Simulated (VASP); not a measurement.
# Where the states of InBi lie

InBi (space group P4/nmm, No. 129); a = 4.942 Å and c = 4.932 Å. Computed with SCAN in VASP (7 × 7 × 7 k-points). Zero is the Fermi level.

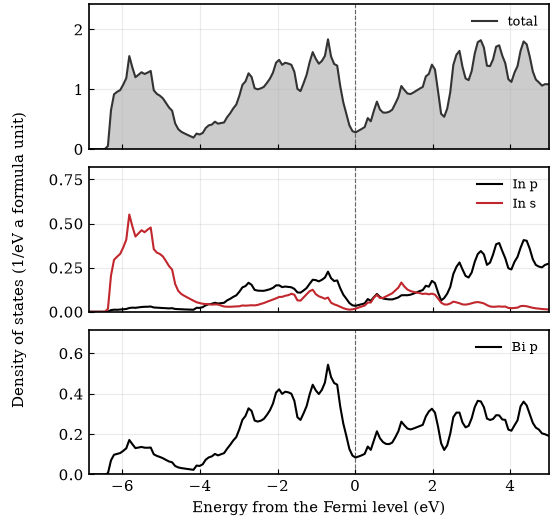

At the Fermi level there are 0.27 states per eV and formula unit. The Fermi level lies in a dip, since the 2 eV below it average 1.2. The filled states reach without a break from zero down to about −6.4 eV and hold 6 electrons a formula unit. The run's other 22 electrons a formula unit lie deeper. What lies between the atoms' spheres is in the total alone. Spin–orbit coupling is left out; with Bi and In in the crystal it would split and shift some of these bands.

Measured cost: 66 s on 4 MPI ranks of Intel Xeon 6975P-C (Granite Rapids), shared host (VASP, SCF and DOS, SCAN, InBi, 4 atoms, k-mesh 7×7×7, cutoff 400 eV).
